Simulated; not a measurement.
# Zn_Na (+1) in a 40-atom cell of Na3ScF6 (P2_1/c), part 2 of 2

Wanted: the geometry of Zn_Na at charge +1 in Na3ScF6 (P2_1/c), and the states that it brings. We take a cell of 40 host atoms with 1 Na taken out and 1 Zn put in.

Plane-wave PAW DFT, PBEsol; relaxation and single points of a defect supercell at fixed charge in a uniform background.

So far: The structure; Relaxation, PBEsol.

**2. Relaxation, PBEsol (continued)**

Level of this step: plane-wave PAW DFT, PBEsol; relaxation of all atoms of a defect supercell at fixed charge in a uniform background; PAW set soft_1.

Relaxation path:

| step | energy less that of the first step (eV) | largest force component (eV/Å) |
| --- | --- | --- |
| 1 | 0.0000 | 1.9695 |
| 2 | -1.1390 | 0.8772 |
| 3 | -1.4801 | 0.3105 |
| 4 | -1.5611 | 0.0889 |
| 5 | -1.5786 | 0.0424 |
| 6 | -1.5799 | 0.0060 |

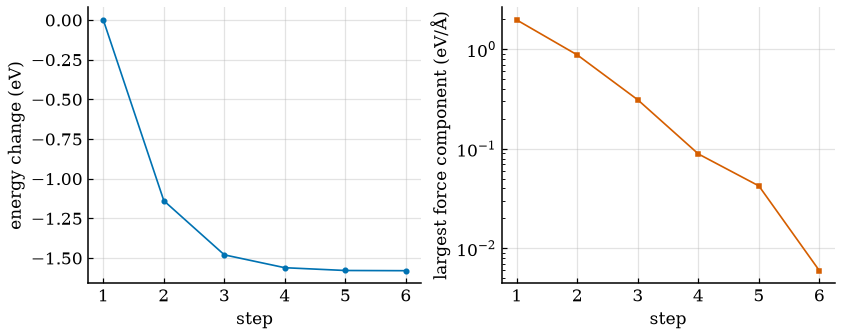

Energy and largest force along the relaxation.

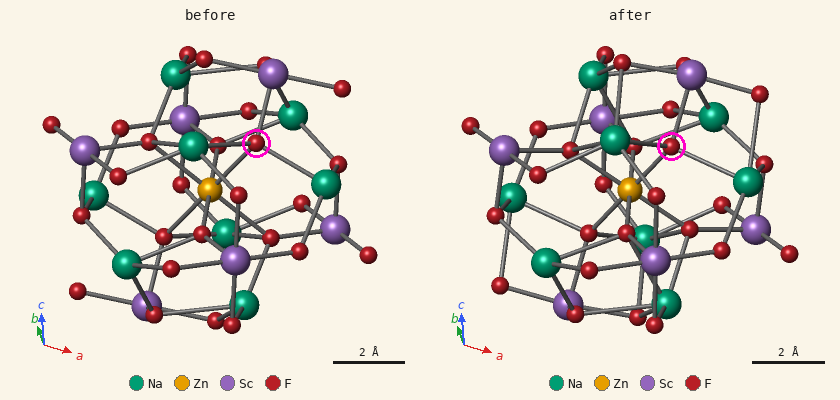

Before and after: the atoms that start within 5 Å of the centre. F33, which moves most, is ringed if it is among them.

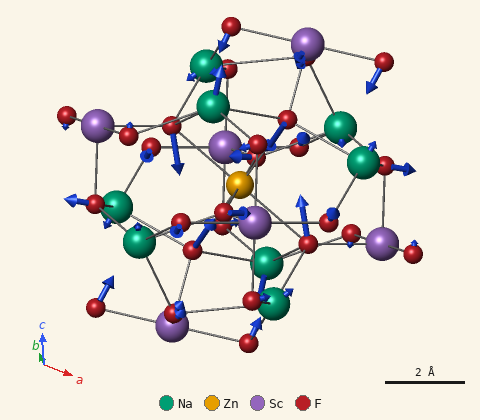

Displacements in the relaxation from the typed sites near the centre, exaggerated, the mean shift taken out; the longest in the cell stands for 0.33 Å.

The atoms that moved most (Å, from the sites as typed, ahead of the random displacement, the mean shift of all atoms taken out):

| atom | dx | dy | dz | length |
| --- | --- | --- | --- | --- |
| F33 | -0.143 | 0.152 | -0.253 | 0.328 |
| F37 | 0.143 | -0.152 | 0.253 | 0.328 |
| F19 | 0.043 | 0.017 | 0.288 | 0.292 |
| F23 | -0.043 | -0.017 | -0.288 | 0.292 |
| F17 | 0.131 | 0.079 | -0.230 | 0.276 |
| F21 | -0.131 | -0.079 | 0.229 | 0.276 |
| Na1 | 0.012 | 0.065 | -0.204 | 0.215 |
| Na5 | -0.012 | -0.064 | 0.204 | 0.214 |

Final coordinates:

```xyz
40
Lattice="5.5746 5.8100 -0.0111 -5.5746 5.8100 0.0111 -5.4275 0.0000 8.1121" Properties=species:S:1:pos:R:3 pbc="T T T"
Na    0.1395    2.6419    1.8996
Na    0.0890    8.3999    2.1424
Na   -2.8290    5.5162    1.9979
Na    2.7294    5.4692    1.8516
Na   -5.5732    3.1572    6.1954
Na   -5.5225    9.0184    5.9523
Na   -8.1797    6.0921    6.1086
Na   -2.5885    6.1396    6.2326
Na   -2.7961    2.9168    0.0512
Na    2.7900    2.8819   -0.0680
Zn   -5.5042    5.8044    4.0532
Na    0.0704    5.8042    4.0421
Sc   -2.7169    2.8991    4.0477
Sc   -2.7168    8.7092    4.0475
Sc    0.0386   -0.0496    0.0835
Sc   -0.0448    5.8483   -0.1002
F    -7.1966    4.6295    4.4783
F    -1.6893    4.4537    4.7973
F    -6.3514    1.6622    7.7430
F    -6.4278    7.4868    7.3852
F    -3.8115    6.9791    3.6280
F     1.8301    7.1546    3.2869
F     0.9180    4.1367    0.3523
F     0.9943    9.9323    0.7105
F    -4.3458    4.1249    3.6557
F     1.2148    3.9375    3.5750
F    -3.9340    6.8652    0.5584
F     1.6810    6.7827    0.2338
F    -6.6624    7.4837    4.4512
F    -1.0737    7.6711    4.5090
F    -7.0741    4.7433    7.5477
F    -1.5404    4.8265    7.8508
F    -4.9090    5.5544    5.9882
F     0.7759    5.4251    6.3053
F    -3.4188    2.4521    5.8676
F    -3.2967    8.4605    5.9380
F    -6.0990    6.0546    2.1183
F    -0.6353    6.1831    1.7790
F    -2.0149    3.3462    2.2277
F    -2.1367    8.9581    2.1572
```

The largest force component ends at 0.0060 eV/Å, within the tolerance of 0.02 eV/Å. The energy fell by 1.58 eV, counted from the randomly displaced start.

Neighbours of Zn11 at the end:

| atom | distance (Å) |
| --- | --- |
| F37 | 2.040 |
| F33 | 2.040 |
| F29 | 2.078 |
| F25 | 2.079 |
| F17 | 2.104 |
| F21 | 2.104 |
| Na3 | 3.386 |
| Na7 | 3.386 |
| Na5 | 3.406 |
| Na1 | 3.407 |

**3. Single point**

This run also reports how far each state near the gap is spread.

qp1.point/input.yaml reads:

```yaml
crystal:
  checkpoint: "../qp1.relax.run"
  host: checkpoint
total_charge: 1
basis:
  ecutwfc: 420
  xc_grid: 2
hamiltonian:
  xc: pbesol
  pseudopotentials: { kind: paw, paw: { folder: soft_1 }, xc_functional: pbe }
kpoints:
  mp_grid: { grid: [1, 1, 1], shift: [0.25, 0.25, 0.25] }
scf:
  occupations: { method: fixed }
  max_iter: 60
output:
  forces: true
  eigenvalues: true
  charged_corrections:
    epsilon: [2.08, 2.06, 2.07]
    static_epsilon: [[12.38, 0.0, -20.88], [0.0, 8.0, 0.0], [-20.88, 0.0, 96.02]]
    defect_position: [0.25, 0.75, 0.5]
  eigenstates: { localisation: true }
  populations: true
  band_densities: [{ bands: [v1, v1] }, { bands: [c1, c1] }]
  write_density: true
  write_potential: true
  volumetric_format: npy
  elf: true
checkpoint:
  read: "../qp1.relax.run"
  write: "../qp1.point.run"
  compress: false
  write_wavefunctions: false
  write_every: 100000
```

The run is started by

```console
$ dft run input.yaml --threads 8 --pin off --max-ram 15073MiB --backend cpu --events-out ev --progress --plain --runs-dir out
```

Numbers of over 12 decimals in the logs are rounded to 6 here.

Output:

```text
[...]
crystal.checkpoint: the structure is that of <dir>, a `relax` run, at its step 6: its result, under pbesol at a charge of 1 e; 40 atoms read, 0 with a starting moment; crystal.structure_sha256 for this input is
[...]
Crystal: 40 atoms, lattice volume = 524.773 Å³
Basis set: ecut = 420 eV, 10279 PW (Γ), exchange–correlation on 108×108×144 points (8 copies of the dense FFT grid, shifted against one another)
Bands: 201, of which v1, the nominal top of the filled ones, is band 161 counted from 1 (160 counted from 0)
Symmetry: 1 space group operations
[...]
k-points: 1
[...]
Stability of the state it starts from, as read at its close in the unpolarized treatment: not read negative (Ritz values of 1 − χ₀K, real part plus size of imaginary part, from 1.1 to 1.2, by its mixing steps under no symmetry)
[...]
SCF iter   1: F=—  HF=-47237.710693 eV  |F-HF|=—  |Δ(HF+E_count)|=         —  Δρ=2.88e-6  dr2=3.57e-8  ethr=3.50e-11  ⟨swp⟩=3.0  Hψ=324  notcnv=0
[...]
SCF iter   2: F=-47237.710693 eV  HF=-47237.710693 eV  |F-HF|=1.34e-8  |Δ(HF+E_count)|=   1.40e-8  Δρ=1.28e-6  dr2=1.17e-8  ethr=1.11e-11  ⟨swp⟩=7.0  Hψ=1032  notcnv=0
SCF 1 converged in 2 iterations: F = -47237.710693 eV  dr2 = 1.17e-8
[...]
SCF converged after 2 iterations
Free energy (F): -47237.710693 eV
[...]
Internal energy: -47237.710693 eV  (E = F + TS)
E sigma→0 (E₀):  -47237.710693 eV
Fermi energy:    1.251670 eV
[...]
--- Forces (eV/Å), atoms counted from 1 ---
  atom   1  Na    -0.00096933    -0.00072440    -0.00242894
  atom   2  Na     0.00037445     0.00079571    -0.00066036
  atom   3  Na     0.00049024    -0.00029598     0.00015108
  [... 1 atom left out ...]
  atom   5  Na     0.00111900     0.00015866     0.00226991
  [... 1 atom left out ...]
  atom   7  Na    -0.00030071     0.00062139    -0.00009912
  [... 3 atoms left out ...]
  atom  11  Zn     0.00083618    -0.00048694     0.00001055
  [... 5 atoms left out ...]
  atom  17  F     -0.00015172    -0.00025825     0.00197262
  [... 3 atoms left out ...]
  atom  21  F     -0.00044613     0.00000250    -0.00163551
  [... 3 atoms left out ...]
  atom  25  F     -0.00027274     0.00126880    -0.00024987
  [... 3 atoms left out ...]
  atom  29  F      0.00012253    -0.00164466    -0.00034973
  [... 3 atoms left out ...]
  atom  33  F     -0.00042341    -0.00093817    -0.00581154
  [... 3 atoms left out ...]
  atom  37  F     -0.00009867     0.00098338     0.00597234
  [... 3 atoms left out ...]
  max |Σ_I F_I| component: 1.76e-5 eV/Å
--- Charged-cell corrections in eV (Makov–Payne, q = +1.000 e, ε = [2.080, 2.060, 2.070] of the electrons, [[12.380, 0.000, -20.880], [0.000, 8.000, 0.000], [-20.880, 0.000, 96.020]] with the ions) ---
[...]
F Makov-Payne    = n/a  (the rows are of the electrons' constant alone; dft place-levels tells what screens the charge)
[...]
--- Band table (eV) ---
[...]
--- Löwdin populations: 40 sites ---
  site symbol       q [e]
     0     Na      8.2014
     1     Na      8.2007
     2     Na      8.2022
  [... 1 atom left out ...]
     4     Na      8.2014
  [... 1 atom left out ...]
     6     Na      8.2022
  [... 3 atoms left out ...]
    10     Zn     10.4328
  [... 5 atoms left out ...]
    16      F      7.5995
  [... 3 atoms left out ...]
    20      F      7.5994
  [... 3 atoms left out ...]
    24      F      7.5937
  [... 3 atoms left out ...]
    28      F      7.5937
  [... 3 atoms left out ...]
    32      F      7.6128
  [... 3 atoms left out ...]
    36      F      7.6128
  [... 3 atoms left out ...]
  spilling = 0.002630 (of n_electrons = 322.000000)
--- Band densities, each state counted as filled ---
  window                                       electrons  max residual (eV)  cut levels
  bands: [v1, v1]                               2.000000             1.3e-9           0
  bands: [c1, c1]                               2.000000             7.0e-5           0
```

Wall time 4.8 s (8 threads of Arm Neoverse N1, shared host); peak memory 0.92 GiB.

States next to the filling edge at the first k-point, on the run's own zero (eigenstates.tsv). The participation number counts the atoms that a state is spread over, of 40; bands count from 0.

| spin | band | energy (eV) | occupation | participation | largest share on | share |
| --- | --- | --- | --- | --- | --- | --- |
| both | 155 | 0.912 | 2.00 | 12.0 | F24 | 0.16 |
| both | 156 | 0.953 | 2.00 | 12.0 | F20 | 0.15 |
| both | 157 | 0.974 | 2.00 | 8.8 | F18 | 0.17 |
| both | 158 | 1.029 | 2.00 | 8.1 | F19 | 0.21 |
| both | 159 | 1.081 | 2.00 | 6.9 | Zn11 | 0.28 |
| both | 160 | 1.252 | 2.00 | 5.9 | Zn11 | 0.33 |
| both | 161 | 7.761 | 0.00 | 12.1 | Zn11 | 0.19 |
| both | 162 | 8.072 | 0.00 | 1.8 | Sc13 | 0.74 |
| both | 163 | 8.087 | 0.00 | 2.0 | Sc13 | 0.70 |
| both | 164 | 8.116 | 0.00 | 1.8 | Sc14 | 0.73 |
| both | 165 | 8.171 | 0.00 | 2.7 | Sc14 | 0.59 |

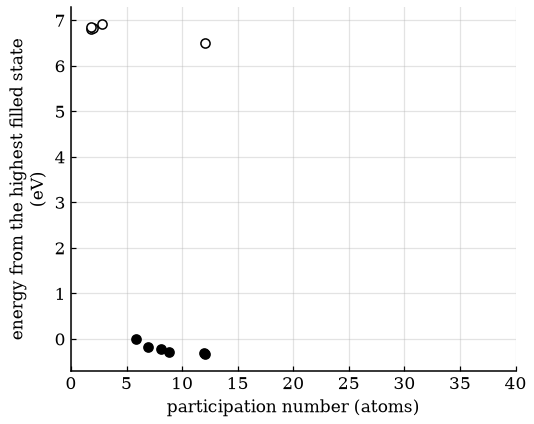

States next to the filling edge at the first k-point: energy against spread. Filled marks are occupied, open marks empty.

Under PBEsol at one point at (¼, ¼, ¼), the highest filled state is spread over 6 of 40 atoms, and the lowest empty one, 6.51 eV above it, is spread over 12 of 40 atoms.

Löwdin populations of the atoms near the centre, and their excess over far atoms of the same element, which can also hold differences between inequivalent host sites (the log counts sites from 0):

| atom | distance from the centre (Å) | electrons | excess |
| --- | --- | --- | --- |
| Zn11 | 0.01 | 10.433 | - |
| F33 | 2.03 | 7.613 | 0.042 |
| F37 | 2.05 | 7.613 | 0.042 |
| F29 | 2.07 | 7.594 | 0.023 |
| F25 | 2.08 | 7.594 | 0.023 |
| F21 | 2.10 | 7.599 | 0.028 |
| F17 | 2.11 | 7.599 | 0.029 |
| Na7 | 3.38 | 8.202 | -0.001 |

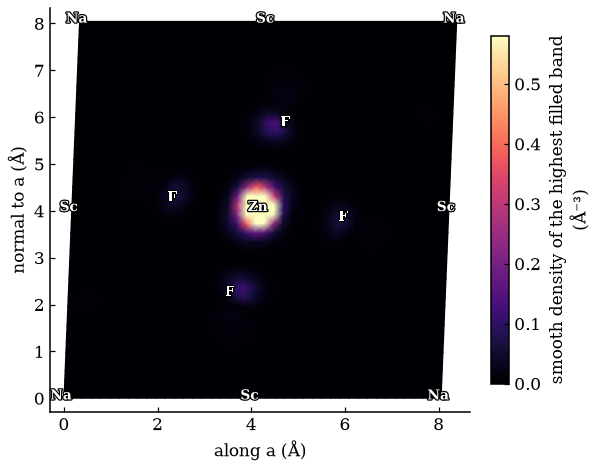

Smooth density of the highest filled band in the ab plane at fractional z = 0.500, through the centre, with atoms of Zn and Na and Sc and F within 0.45 Å of it.

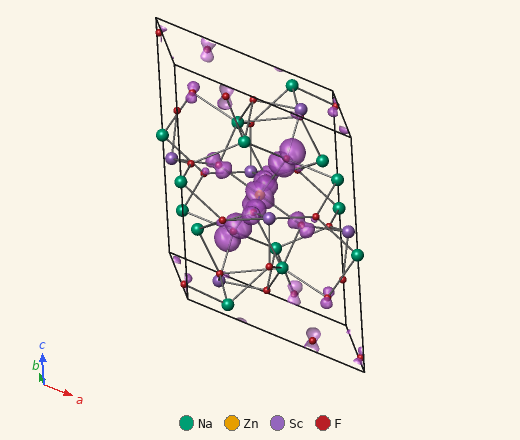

Surface of smooth density of the highest filled band = 0.046 Å⁻³, which holds about 70 % of the integral of its size. Bonds to atoms that aren't drawn are left out.

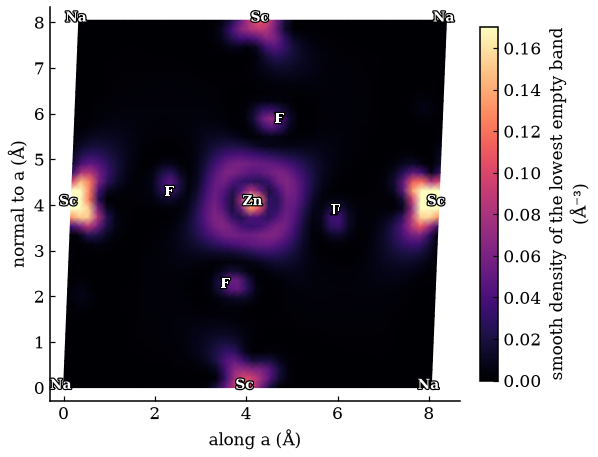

Smooth density of the lowest empty band in the ab plane at fractional z = 0.500, through the centre, with atoms of Zn and Na and Sc and F within 0.45 Å of it.

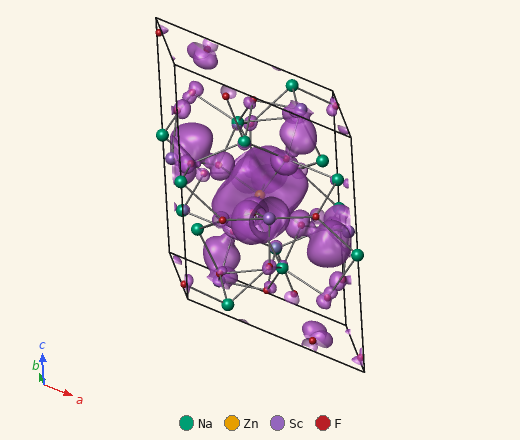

Surface of smooth density of the lowest empty band = 0.0065 Å⁻³, which holds about 70 % of the integral of its size. Bonds to atoms that aren't drawn are left out.

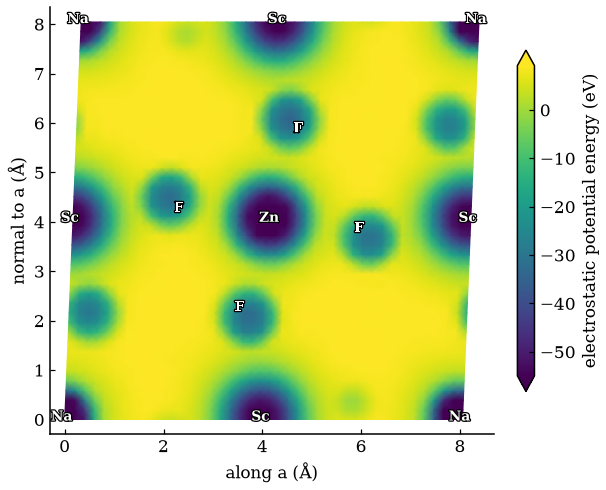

Electrostatic potential energy in the ab plane at fractional z = 0.500, through the centre, with atoms of Zn and Na and Sc and F within 0.45 Å of it. With pseudopotentials it is smooth inside the atoms' cores, unlike the true potential.

**4. A series in k-mesh**

qp1.s0/input.yaml reads:

```yaml
crystal:
  checkpoint: "../qp1.relax.run"
  host: checkpoint
total_charge: 1
basis:
  ecutwfc: 420
  xc_grid: 2
hamiltonian:
  xc: pbesol
  pseudopotentials: { kind: paw, paw: { folder: soft_1 }, xc_functional: pbe }
kpoints:
  mp_grid: { grid: [1, 1, 1] }
scf:
  occupations: { method: fermi_dirac, width: 0.01 }
  max_iter: 60
output:
  forces: true
  eigenvalues: true
  charged_corrections:
    epsilon: [2.08, 2.06, 2.07]
    static_epsilon: [[12.38, 0.0, -20.88], [0.0, 8.0, 0.0], [-20.88, 0.0, 96.02]]
    defect_position: [0.25, 0.75, 0.5]
checkpoint:
  read: "../qp1.relax.run"
  write: "../qp1.s0.run"
  compress: false
  write_wavefunctions: false
  write_every: 100000
```

Single points on the same structure, on Arm Neoverse N1, shared host:

| setting | threads | energy less the last (eV) | largest force (eV/Å) | SCF cycles | time | peak memory (GiB) |
| --- | --- | --- | --- | --- | --- | --- |
| 1x1x1 Gamma | 8 | 0.0744 | 0.060 | 7 | 3.7 s | 0.71 |
| 1x1x1 zone corner | 8 | -0.0322 | 0.046 | 7 | 3.9 s | 0.87 |
| 2x2x2 Gamma | 8 | 0.0004 | 0.005 | 4 | 14 s | 3.4 |
| 2x2x2 shifted | 8 | -0.0004 | 0.005 | 4 | 17 s | 2.2 |
| 3x3x3 Gamma | 8 | 0.0000 | 0.005 | 4 | 52 s | 4.3 |

**5. What came out**

```json
{"charge": "+1", "total moment": "none, the run has no spin polarisation", "energy gained in the first finished relaxation of this state as set up": "1.58 eV, from the randomly displaced start", "largest displacement from the ideal sites": "0.33 Å", "neighbours of Zn11": "F 2.04, F 2.04, F 2.08, F 2.08, F 2.10, F 2.10 Å", "move of Zn11 off its site": "0.00 Å", "highest filled state at the first k-point": "spread over 6 of 40 atoms", "lowest empty state at the first k-point": "6.51 eV above it, spread over 12 of 40 atoms"}
```

At charge +1 the cell relaxes by 1.58 eV from its start (a figure that depends in part on that start) in its first finished relaxation; after the last one (PBEsol) atoms stand up to 0.33 Å from the ideal sites; at the first k-point the highest filled state is spread over 6 of 40 atoms and the lowest empty one lies 6.51 eV above it. The energy fell by 1.580 eV from the randomly displaced start; against the sites as typed, F33 ends farthest off, by 0.33 Å, once the mean shift is taken out. Atoms in the farther half of the cell moved by 0.11 Å (median): the host may distort by itself, the coarse k-points may move its atoms, or the cell is too small for the defect's strain, so these moves and energies may not be those of an isolated defect. Keep in mind: one k-point off the zone centre stands for the whole zone; the images are only 8.1 Å apart; the static dielectric constant is over ten times the electronic one, which points to a soft mode and may be far too large; PBEsol makes the gap too small and tends to spread out bound carriers.

[Logs are printed without paths, hosts, clocks, repeated set-up lines and the standing remarks that a program may print on its own settings, such as how far it seeks lower states.]

[Hosts, paths, dates, database ids (printed as entryN), source tags and the programs' standing remarks are cut or masked in the printed files.]

[A defect's name tells the site on which it was built; relaxed atoms can leave that site.]

[For some hosts the program warned that the k-mesh of the response run may be too coarse for force constants and the static dielectric constant; such warnings are not shown here.]
